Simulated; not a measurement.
Geometry relaxation, with input and output: Al2MoN3 (part 1 of 3)

Al2MoN3 (R-3m, 6 atoms in the cell), computed with DFT PBE, scalar-relativistic, plane waves, PAW, spin-polarised.

The structure was made by a generator, so it may or may not be a known phase. Figures and captions count atoms from 1; the log counts them from 0 in places.

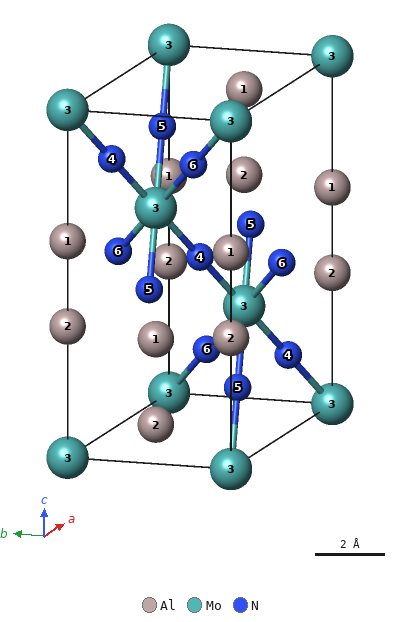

Fig. 1: The structure as given in the input (ball-and-stick view of the cell 3 times as large as that of the calculation, set on its symmetry axes, seen at an oblique angle; atoms are numbered from 1 in the order of the input).

The input
```yaml
crystal:
  lattice:
    - [2.41432764, 1.39391271, 3.91593419]
    - [-2.41432764, 1.39391271, 3.91593419]
    - [0.0, -2.78782543, 3.91593419]
  atoms:
    - { symbol: Al, position: [0.62272698, 0.62272698, 0.62272698] }
    - { symbol: Al, position: [0.37727302, 0.37727302, 0.37727302] }
    - { symbol: Mo, position: [0.0, 0.0, 0.0], spin: 1.0 }
    - { symbol: "N", position: [0.0, 0.5, 0.0] }
    - { symbol: "N", position: [0.5, 0.0, 0.0] }
    - { symbol: "N", position: [0.0, 0.0, 0.5] }
basis:
  ecutwfc: 420
kpoints:
  mp_grid: { grid: [6, 6, 6] }
hamiltonian:
  xc: pbe
scf:
  occupations: { method: gaussian, width: 0.1 }
  lower_state_search: "off"
output:
  forces: true
  stress: true
  eigenvalues: true
  populations: true
magnetization:
  spin_polarized: true
relax:
  adjacent_minimum: "off"
  f_tol: 0.04
  max_steps: 70
  cell: { stress_tol: 0.4 }
```

Machine: 1 thread of Intel Xeon @ 2.70GHz, 189 GiB of memory available, shared host.

Launched with:
```bash
dft run input.yaml --threads 1 --pin off --max-ram 2560MiB --backend cpu --events-out ev --progress --plain --runs-dir out
```

What the program printed
```
Engine: dft, x86_64-unknown-linux-gnu
Pseudopotentials: kind: paw
Pseudopotential: Al, paw, valence charge 3, recommended cutoff 420 eV (normal), Al.paw
Pseudopotential: Mo, paw, valence charge 14, recommended cutoff 420 eV (normal), Mo.paw
Pseudopotential: N, paw, valence charge 5, recommended cutoff 420 eV (normal), N.paw
Functional definition: PBE
  parameter kappa = 0.804
  parameter beta = 0.06672455060314922
  exchange = pbe_x(kappa = kappa, mu = beta*pi^2/3)
  correlation = pbe_c(beta = beta)
Crystal: 6 atoms, lattice volume = 79.071 Å³
Basis set: ecut = 420 eV, 1471 PW (Γ), exchange–correlation on 72×72×72 points (8 copies of the dense FFT grid, shifted against one another)
Bands: 24, of which v1, the nominal top of the filled ones, is band 18 counted from 1 (17 counted from 0)
Symmetry: 12 space group operations
Space group: R-3m (ITA 166), of the structure as read, at distance tolerance 4.3e-5 Å
Magnetic group: BNS 166.97 (UNI 1327), of the structure as read, at distance tolerance 4.3e-5 Å
k-points: 32 of 216
Non-local potential: Al, projectors of the file, l = 0: 2, l = 1: 2, l = 2: 1
Non-local potential: Mo, projectors of the file, l = 0: 3, l = 1: 2, l = 2: 2, l = 3: 1
Non-local potential: N, projectors of the file, l = 0: 2, l = 1: 2, l = 2: 1
PAW form: soft (Blöchl's): semilocal exchange-correlation on the pseudo side does not see the compensation charge
PAW one-centre angular grid: Al, 110 points (default); XC on 64 Gauss nodes
PAW one-centre angular grid: Mo, 590 points (default); XC on 64 Gauss nodes
PAW one-centre angular grid: N, 110 points (default); XC on 64 Gauss nodes
Initial density: superposition of atomic densities (chi_scale 0.1, normalization cell, long waves kept (reshape's long-wave potential 0.04 eV rms))
Starting moments: Σ|m| = 1 μB on 1 of 6 sites
Initial wavefunctions: pseudopotential atomic-orbital guess
Functional: x = pbe(κ = 0.804, μ = 0.2195149727645171), c = pbe(β = 0.06672455060314922)
SCF iter   1: F=—  HF=-7175.386733 eV  |F-HF|=—  |Δ(HF+E_count)|=         —  Δρ=4.75e-2 (↑4.75e-2 ↓2.58e-2)  dr2=5.19e0  dr2_m=2.28e-1  M=0.411 μB ∫|m|=0.504 μB  β_m=0.30  ethr=3.10e-3  ⟨swp⟩=5.7  Hψ=6458  notcnv=0
preconditioner: auto → Kerker (q_TF=auto, 2.382 Å⁻¹)  [metal: Δε(μ)=0.033 eV  Ē_g=7.392 eV  σ=0.100 eV  W_gap=0.18  n_scr=14 (ndim 8)  ℏωp=21.7 eV  f_vac=0.000  D(μ)=3.23/eV (n_scr^D=26)]
spin=Collinear: Kerker preconditioning applied to the charge; magnetization (m = ρ↑ − ρ↓) channel mixes plain (no charge-response kernel on spin).
SCF iter   2: F=—  HF=-7174.760524 eV  |F-HF|=—  |Δ(HF+E_count)|=   6.26e-1  Δρ=2.63e-2 (↑2.63e-2 ↓2.10e-2)  dr2=1.03e0  dr2_m=1.20e-1  M=0.326 μB ∫|m|=0.464 μB  β_m=0.30  ethr=3.10e-3  ⟨swp⟩=2.8  Hψ=3235  notcnv=0  defer=62
SCF iter   3: F=—  HF=-7174.618076 eV  |F-HF|=—  |Δ(HF+E_count)|=   1.42e-1  Δρ=1.73e-2 (↑1.73e-2 ↓1.49e-2)  dr2=4.30e-1  dr2_m=6.51e-2  M=0.308 μB ∫|m|=0.438 μB  β_m=0.30  ethr=2.93e-3  ⟨swp⟩=1.9  Hψ=1683  notcnv=0  defer=63
SCF iter   4: F=—  HF=-7174.528786 eV  |F-HF|=—  |Δ(HF+E_count)|=   8.93e-2  Δρ=8.83e-3 (↑7.25e-3 ↓8.83e-3)  dr2=6.49e-2  dr2_m=3.42e-2  M=0.300 μB ∫|m|=0.424 μB  β_m=0.30  ethr=1.23e-3  ⟨swp⟩=2.7  Hψ=2733  notcnv=0  defer=69
SCF iter   5: F=—  HF=-7174.521825 eV  |F-HF|=—  |Δ(HF+E_count)|=   6.96e-3  Δρ=5.58e-3 (↑5.48e-3 ↓5.58e-3)  dr2=5.28e-3  dr2_m=2.05e-2  M=0.280 μB ∫|m|=0.395 μB  β_m=0.30  ethr=1.85e-4  ⟨swp⟩=1.4  Hψ=2204  notcnv=0  defer=66
SCF iter   6: F=—  HF=-7174.524652 eV  |F-HF|=—  |Δ(HF+E_count)|=   2.83e-3  Δρ=4.40e-3 (↑4.40e-3 ↓4.17e-3)  dr2=1.96e-3  dr2_m=1.24e-2  M=0.266 μB ∫|m|=0.371 μB  β_m=0.30  ethr=1.51e-5  ⟨swp⟩=1.6  Hψ=1682  notcnv=0  defer=66
SCF iter   7: F=—  HF=-7174.526488 eV  |F-HF|=—  |Δ(HF+E_count)|=   1.84e-3  Δρ=3.36e-3 (↑3.22e-3 ↓3.36e-3)  dr2=1.92e-4  dr2_m=7.79e-3  M=0.251 μB ∫|m|=0.349 μB  β_m=0.30  ethr=5.61e-6  ⟨swp⟩=2.0  Hψ=2536  notcnv=0  defer=66
Mixer restart at iter 7: flushing history
spin-set hold released at iteration 7 (site moments contracting): the magnetisation degrees of freedom join the quasi-Newton model from the next iteration; the mixer history was flushed
SCF iter   8: F=—  HF=-7174.528018 eV  |F-HF|=—  |Δ(HF+E_count)|=   1.53e-3  Δρ=2.67e-3 (↑2.67e-3 ↓2.63e-3)  dr2=5.42e-5  dr2_m=5.06e-3  M=0.239 μB ∫|m|=0.329 μB  β_m=0.58  ethr=5.50e-7  ⟨swp⟩=2.0  Hψ=2002  notcnv=0  defer=66
SCF iter   9: F=—  HF=-7174.531677 eV  |F-HF|=—  |Δ(HF+E_count)|=   3.66e-3  Δρ=1.42e-3 (↑5.99e-4 ↓1.42e-3)  dr2=1.85e-3  dr2_m=6.41e-4  M=0.180 μB ∫|m|=0.241 μB  β_m=0.60  ethr=1.55e-7  ⟨swp⟩=2.6  Hψ=2872  notcnv=0  defer=67
SCF iter  10: F=—  HF=-7174.532089 eV  |F-HF|=—  |Δ(HF+E_count)|=   4.12e-4  Δρ=7.20e-4 (↑7.20e-4 ↓5.96e-4)  dr2=4.11e-5  dr2_m=3.09e-4  M=0.160 μB ∫|m|=0.210 μB  β_m=0.80  ethr=1.55e-7  ⟨swp⟩=2.0  Hψ=2605  notcnv=0  defer=67
SCF iter  11: F=—  HF=-7174.533072 eV  |F-HF|=—  |Δ(HF+E_count)|=   9.82e-4  Δρ=3.84e-4 (↑3.52e-4 ↓3.84e-4)  dr2=1.79e-5  dr2_m=9.56e-5  M=0.104 μB ∫|m|=0.130 μB  β_m=0.90  ethr=1.17e-7  ⟨swp⟩=3.3  Hψ=3362  notcnv=0  defer=68
SCF iter  12: F=—  HF=-7174.533487 eV  |F-HF|=—  |Δ(HF+E_count)|=   4.15e-4  Δρ=2.30e-4 (↑1.84e-4 ↓2.30e-4)  dr2=8.57e-6  dr2_m=3.01e-5  M=0.045 μB ∫|m|=0.054 μB  β_m=0.95  ethr=5.12e-8  ⟨swp⟩=3.2  Hψ=3309  notcnv=0  defer=68
SCF iter  13: F=—  HF=-7174.533564 eV  |F-HF|=—  |Δ(HF+E_count)|=   7.72e-5  Δρ=1.41e-4 (↑1.41e-4 ↓7.25e-5)  dr2=6.59e-6  dr2_m=7.80e-6  M=0.018 μB ∫|m|=0.022 μB  β_m=0.97  ethr=2.45e-8  ⟨swp⟩=2.2  Hψ=2686  notcnv=0  defer=70
SCF iter  14: F=—  HF=-7174.533577 eV  |F-HF|=—  |Δ(HF+E_count)|=   1.29e-5  Δρ=4.65e-5 (↑4.65e-5 ↓2.68e-5)  dr2=7.02e-7  dr2_m=9.24e-7  M=-0.008 μB ∫|m|=0.010 μB  β_m=0.99  ethr=1.88e-8  ⟨swp⟩=2.6  Hψ=2862  notcnv=0  defer=70
SCF iter  15: F=—  HF=-7174.533581 eV  |F-HF|=—  |Δ(HF+E_count)|=   3.96e-6  Δρ=1.18e-5 (↑1.18e-5 ↓7.05e-6)  dr2=1.50e-7  dr2_m=4.82e-8  M=-0.001 μB ∫|m|=0.001 μB  β_m=0.99  ethr=2.00e-9  ⟨swp⟩=2.4  Hψ=2775  notcnv=0  defer=70
iter 16 did not close the SCF: its close was put off for a magnetic moment that had not settled (scf_convergence_deferred on its scf_iter line)
SCF iter  16: F=-7174.533581 eV  HF=-7174.533581 eV  |F-HF|=1.96e-9  |Δ(HF+E_count)|=   1.43e-7  Δρ=2.27e-6 (↑2.14e-6 ↓2.27e-6)  dr2=2.40e-9  dr2_m=3.03e-9  M=0.000 μB ∫|m|=0.000 μB  β_m=1.00  ethr=2.86e-10  ⟨swp⟩=8.9  Hψ=6408  notcnv=0
iter 17 did not close the SCF: its close was put off for a magnetic moment that had not settled (scf_convergence_deferred on its scf_iter line)
SCF iter  17: F=-7174.533581 eV  HF=-7174.533581 eV  |F-HF|=1.01e-10  |Δ(HF+E_count)|=   9.12e-9  Δρ=6.08e-7 (↑5.00e-7 ↓6.08e-7)  dr2=2.31e-10  dr2_m=1.80e-10  M=0.000 μB ∫|m|=0.000 μB  β_m=1.00  ethr=6.85e-12  ⟨swp⟩=1.0  Hψ=4399  notcnv=0
SCF iter  18: F=-7174.533581 eV  HF=-7174.533581 eV  |F-HF|=5.46e-12  |Δ(HF+E_count)|=  5.03e-10  Δρ=1.40e-7 (↑1.40e-7 ↓1.06e-7)  dr2=6.16e-12  dr2_m=9.30e-12  M=-0.000 μB ∫|m|=0.000 μB  ethr=1.00e-12  ⟨swp⟩=1.0  Hψ=4128  notcnv=0
WARN: the starting moments were not kept: the SCF closed with an absolute magnetisation of 6.8e-6 μB, where they sum to 1 μB in size (1 site). That is at most 0.1 of that sum. Measured as dr2_m measures the in/out step, that magnetisation stands 8.4e-12 eV from none, at or under the dr2_threshold of 1.0e-7 eV: it is no larger than a step whose dr2_m would equal this threshold. The system may hold no moment; this SCF shows only that its start led to no more than that. To try another start: raise the starting moments (crystal.atoms[].spin, magnetization.per_species, magnetization.initial_magnetization, or on a non-collinear deck that types none of these the spinor_matrix: blocks that start its atoms; where the total moment is fixed, keep their sum and leave initial_magnetization as it is; typed ones take the place of any that the run laid by itself, positive ones on a crystal's lanthanoids without a Hubbard term where scf.initial_density.shell_occupations: [] is typed) or, if the notice of its spin-set hold's release reads "site moments contracting" or "site moments show no strong build", lengthen the hold (scf.mixing.spin_hold: { on: { confirm: 4 } }). Each may lead to a state that holds a moment. A second SCF, from the converged charge density, with the starting moments and any scf.initial_density.shell_occupations laid on it anew, would have followed, and was not run: the deck does not ask for one (magnetization.retry_lost_moments is false, the default). To let it run, set magnetization.retry_lost_moments: true and run the deck again, where that key's refused combinations let it; where memory then withholds it, that run's warning says so.
SCF 1 converged in 18 iterations: F = -7174.533581 eV  dr2 = 6.16e-12
  greatest PAW one-centre occupation: 0.998 electrons in one spin orbital (limit 2), on the Mo atom at site 2 (counted from 0), in its partial waves of l = 0
relax step   1: F+E_penalty+E_count = -7174.53358087 eV  Δ(F+E_penalty+E_count) = +0.000e0 eV  max|allowed force component| = 1.369e-1 eV/Å  Δτ_max = 0.0000 Å  P = -24.372 GPa  Ω = 79.071 Å³  (18 SCF iters, accepted)
Crystal: 6 atoms, lattice volume = 71.170 Å³
Basis set: ecut = 420 eV, 1399 PW (Γ), exchange–correlation on 72×72×72 points (8 copies of the dense FFT grid, shifted against one another)
Initial density: handed on by an earlier stage of this run
Starting moments: Σ|m| = 1 μB on 1 of 6 sites; this step starts from the density that it was given
Initial wavefunctions: those handed on with the density
iter 1 solved again at ethr=2.09e-4 eV; its pass at ethr=3.10e-3 eV (dr2=7.30e-2 eV) is discarded
SCF iter   1: F=—  HF=-7175.682547 eV  |F-HF|=—  |Δ(HF+E_count)|=         —  Δρ=5.34e-3 (↑5.34e-3 ↓4.69e-3)  dr2=7.35e-2  dr2_m=8.49e-4  M=0.047 μB ∫|m|=0.054 μB  β_m=0.30  ethr=2.09e-4  ⟨swp⟩=1.0  Hψ=8083  notcnv=0
preconditioner: auto → Kerker (q_TF=auto, 2.424 Å⁻¹)  [metal: Δε(μ)=0.012 eV  Ē_g=7.762 eV  σ=0.100 eV  W_gap=0.07  n_scr=14 (ndim 8)  ℏωp=22.9 eV  f_vac=0.000  D(μ)=4.31/eV (n_scr^D=56)]
spin=Collinear: Kerker preconditioning applied to the charge; magnetization (m = ρ↑ − ρ↓) channel mixes plain (no charge-response kernel on spin).
SCF iter   2: F=—  HF=-7175.674265 eV  |F-HF|=—  |Δ(HF+E_count)|=   8.28e-3  Δρ=2.43e-3 (↑2.41e-3 ↓2.43e-3)  dr2=9.45e-3  dr2_m=4.91e-4  M=0.042 μB ∫|m|=0.049 μB  β_m=0.33  ethr=2.09e-4  ⟨swp⟩=1.6  Hψ=1667  notcnv=0
SCF iter   3: F=—  HF=-7175.673510 eV  |F-HF|=—  |Δ(HF+E_count)|=   7.56e-4  Δρ=1.78e-3 (↑1.78e-3 ↓1.68e-3)  dr2=4.24e-3  dr2_m=2.82e-4  M=0.039 μB ∫|m|=0.045 μB  β_m=0.66  ethr=2.70e-5  ⟨swp⟩=1.0  Hψ=1536  notcnv=0
SCF iter   4: F=—  HF=-7175.673199 eV  |F-HF|=—  |Δ(HF+E_count)|=   3.11e-4  Δρ=8.67e-4 (↑8.32e-4 ↓8.67e-4)  dr2=1.34e-3  dr2_m=6.94e-5  M=0.031 μB ∫|m|=0.036 μB  β_m=0.65  ethr=1.21e-5  ⟨swp⟩=1.0  Hψ=1536  notcnv=0
SCF iter   5: F=—  HF=-7175.673037 eV  |F-HF|=—  |Δ(HF+E_count)|=   1.62e-4  Δρ=2.33e-4 (↑2.04e-4 ↓2.33e-4)  dr2=7.09e-5  dr2_m=1.32e-5  M=0.024 μB ∫|m|=0.028 μB  β_m=0.83  ethr=3.82e-6  ⟨swp⟩=2.4  Hψ=2457  notcnv=0
SCF iter   6: F=—  HF=-7175.673044 eV  |F-HF|=—  |Δ(HF+E_count)|=   7.68e-6  Δρ=9.50e-5 (↑8.03e-5 ↓9.50e-5)  dr2=1.50e-6  dr2_m=4.68e-6  M=0.017 μB ∫|m|=0.020 μB  β_m=0.91  ethr=2.02e-7  ⟨swp⟩=2.5  Hψ=2396  notcnv=0
SCF iter   7: F=—  HF=-7175.673054 eV  |F-HF|=—  |Δ(HF+E_count)|=   9.69e-6  Δρ=5.15e-5 (↑5.15e-5 ↓5.07e-5)  dr2=1.25e-7  dr2_m=1.67e-6  M=0.011 μB ∫|m|=0.012 μB  β_m=0.96  ethr=1.71e-9  ⟨swp⟩=5.6  Hψ=6628  notcnv=0
iter 8 did not close the SCF: its close was put off for a magnetic moment that had not settled (scf_convergence_deferred on its scf_iter line)
SCF iter   8: F=-7175.673060 eV  HF=-7175.673060 eV  |F-HF|=4.40e-8  |Δ(HF+E_count)|=   5.56e-6  Δρ=1.73e-5 (↑1.60e-5 ↓1.73e-5)  dr2=1.18e-7  dr2_m=1.62e-7  M=0.003 μB ∫|m|=0.003 μB  β_m=0.98  ethr=3.57e-10  ⟨swp⟩=5.6  Hψ=6529  notcnv=0
iter 9 did not close the SCF: its close was put off for a magnetic moment that had not settled (scf_convergence_deferred on its scf_iter line)
SCF iter   9: F=-7175.673060 eV  HF=-7175.673060 eV  |F-HF|=1.04e-8  |Δ(HF+E_count)|=   4.26e-7  Δρ=5.52e-6 (↑5.52e-6 ↓4.69e-6)  dr2=3.15e-9  dr2_m=1.61e-8  M=0.000 μB ∫|m|=0.000 μB  β_m=0.99  ethr=3.37e-10  ⟨swp⟩=2.0  Hψ=5128  notcnv=0
iter 10 did not close the SCF: its close was put off for a magnetic moment that had not settled (scf_convergence_deferred on its scf_iter line)
SCF iter  10: F=-7175.673060 eV  HF=-7175.673060 eV  |F-HF|=9.19e-10  |Δ(HF+E_count)|=   2.48e-8  Δρ=1.66e-6 (↑1.66e-6 ↓1.55e-6)  dr2=5.48e-10  dr2_m=1.52e-9  M=0.000 μB ∫|m|=0.000 μB  β_m=0.99  ethr=9.00e-12  ⟨swp⟩=1.0  Hψ=4569  notcnv=0
SCF iter  11: F=-7175.673060 eV  HF=-7175.673060 eV  |F-HF|=1.27e-11  |Δ(HF+E_count)|=   2.64e-9  Δρ=4.03e-7 (↑4.03e-7 ↓3.17e-7)  dr2=1.29e-10  dr2_m=5.12e-11  M=0.000 μB ∫|m|=0.000 μB  ethr=1.57e-12  ⟨swp⟩=1.0  Hψ=4346  notcnv=0
the starting moments were not kept: the SCF closed with an absolute magnetisation of 2.7e-5 μB, where they sum to 1 μB in size (1 site). That is at most 0.1 of that sum. Measured as dr2_m measures the in/out step, that magnetisation stands 1.4e-10 eV from none, at or under the dr2_threshold of 6.0e-7 eV: it is no larger than a step whose dr2_m would equal this threshold.
SCF 2 converged in 11 iterations: F = -7175.673060 eV  dr2 = 1.29e-10
relax step   2: F+E_penalty+E_count = -7175.67306000 eV  Δ(F+E_penalty+E_count) = -1.139e0 eV  max|allowed force component| = 2.409e-1 eV/Å  Δτ_max = 0.0096 Å  P = -15.307 GPa  Ω = 71.170 Å³  energy of the carried Pulay correction = +1.720e-2 eV  (11 SCF iters, dr2 threshold 6.00e-7 eV, accepted)
[... from here on the SCF iterations and repeated set-up lines of each step are left out, up to the last step ...]
SCF 3 converged in 15 iterations: F = -7176.295398 eV  dr2 = 4.03e-10
relax step   3: F+E_penalty+E_count = -7176.29539767 eV  Δ(F+E_penalty+E_count) = -6.223e-1 eV  max|allowed force component| = 6.045e-1 eV/Å  Δτ_max = 0.0228 Å  P = -5.313 GPa  Ω = 66.167 Å³  energy of the carried Pulay correction = +2.907e-2 eV  (15 SCF iters, dr2 threshold 6.00e-7 eV, accepted)
SCF 4 converged in 13 iterations: F = -7177.008944 eV  dr2 = 5.71e-11
relax step   4: F+E_penalty+E_count = -7177.00894416 eV  Δ(F+E_penalty+E_count) = -7.135e-1 eV  max|allowed force component| = 1.022e0 eV/Å  Δτ_max = 0.0523 Å  P = +2.300 GPa  Ω = 63.558 Å³  energy of the carried Pulay correction = +3.559e-2 eV  (13 SCF iters, accepted)
SCF 5 converged in 12 iterations: F = -7178.135075 eV  dr2 = 4.10e-12
relax step   5: F+E_penalty+E_count = -7178.13507542 eV  Δ(F+E_penalty+E_count) = -1.126e0 eV  max|allowed force component| = 1.678e0 eV/Å  Δτ_max = 0.0628 Å  P = +8.600 GPa  Ω = 61.877 Å³  energy of the carried Pulay correction = +3.992e-2 eV  (12 SCF iters, accepted)
SCF 6 converged in 11 iterations: F = -7179.591497 eV  dr2 = 2.52e-12
relax step   6: F+E_penalty+E_count = -7179.59149679 eV  Δ(F+E_penalty+E_count) = -1.456e0 eV  max|allowed force component| = 2.282e0 eV/Å  Δτ_max = 0.0737 Å  P = +15.097 GPa  Ω = 60.531 Å³  energy of the carried Pulay correction = +4.346e-2 eV  (11 SCF iters, accepted)
SCF 7 converged in 10 iterations: F = -7181.404887 eV  dr2 = 3.26e-12
relax step   7: F+E_penalty+E_count = -7181.40488664 eV  Δ(F+E_penalty+E_count) = -1.813e0 eV  max|allowed force component| = 2.395e0 eV/Å  Δτ_max = 0.0931 Å  P = +18.219 GPa  Ω = 60.492 Å³  energy of the carried Pulay correction = +4.357e-2 eV  (10 SCF iters, accepted)
SCF 8 converged in 9 iterations: F = -7182.866834 eV  dr2 = 5.89e-11
relax step   8: F+E_penalty+E_count = -7182.86683374 eV  Δ(F+E_penalty+E_count) = -1.462e0 eV  max|allowed force component| = 1.004e0 eV/Å  Δτ_max = 0.1453 Å  P = +11.313 GPa  Ω = 63.407 Å³  energy of the carried Pulay correction = +3.598e-2 eV  (9 SCF iters, accepted)
SCF 9 converged in 10 iterations: F = -7183.280424 eV  dr2 = 8.71e-12
relax step   9: F+E_penalty+E_count = -7183.28042435 eV  Δ(F+E_penalty+E_count) = -4.136e-1 eV  max|allowed force component| = 1.015e0 eV/Å  Δτ_max = 0.0009 Å  P = +1.756 GPa  Ω = 66.935 Å³  energy of the carried Pulay correction = +2.720e-2 eV  (10 SCF iters, accepted)
SCF 10 converged in 9 iterations: F = -7183.318628 eV  dr2 = 3.23e-11
relax step  10: F+E_penalty+E_count = -7183.31862846 eV  Δ(F+E_penalty+E_count) = -3.820e-2 eV  max|allowed force component| = 4.148e-1 eV/Å  Δτ_max = 0.1208 Å  P = -0.825 GPa  Ω = 68.330 Å³  energy of the carried Pulay correction = +2.384e-2 eV  (9 SCF iters, accepted)
SCF 11 converged in 9 iterations: F = -7183.333536 eV  dr2 = 1.06e-12
relax step  11: F+E_penalty+E_count = -7183.33353595 eV  Δ(F+E_penalty+E_count) = -1.491e-2 eV  max|allowed force component| = 1.547e-2 eV/Å  Δτ_max = 0.0412 Å  P = +0.014 GPa  Ω = 67.871 Å³  energy of the carried Pulay correction = +2.494e-2 eV  (9 SCF iters, accepted)
SCF 12 converged in 6 iterations: F = -7183.480649 eV  dr2 = 1.28e-9
relax step  12: F+E_penalty+E_count = -7183.48064916 eV  Δ(F+E_penalty+E_count) = -1.471e-1 eV  max|allowed force component| = 1.476e-2 eV/Å  Δτ_max = 0.0000 Å  P = +2.237 GPa  Ω = 67.871 Å³  stress off target by 3.37e0 GPa  SCF on the basis re-selected at this cell (its energy is not comparable with the rows above)  (6 SCF iters)
SCF 13 converged in 8 iterations: F = -7183.490128 eV  dr2 = 5.88e-11
relax step  13: F+E_penalty+E_count = -7183.49012800 eV  Δ(F+E_penalty+E_count) = -9.479e-3 eV  max|allowed force component| = 2.477e-3 eV/Å  Δτ_max = 0.0005 Å  P = -0.275 GPa  Ω = 68.935 Å³  energy of the carried Pulay correction = -2.772e-3 eV  (8 SCF iters, accepted)
SCF 14 converged in 8 iterations: F = -7183.491032 eV  dr2 = 1.97e-12
```

Cost: the PBE cell relaxation behind this (6 atoms in its input) took 2.2 min of wall time on one thread of Intel Xeon at 2.7 GHz. The machine was shared with other jobs. The program was a development build.
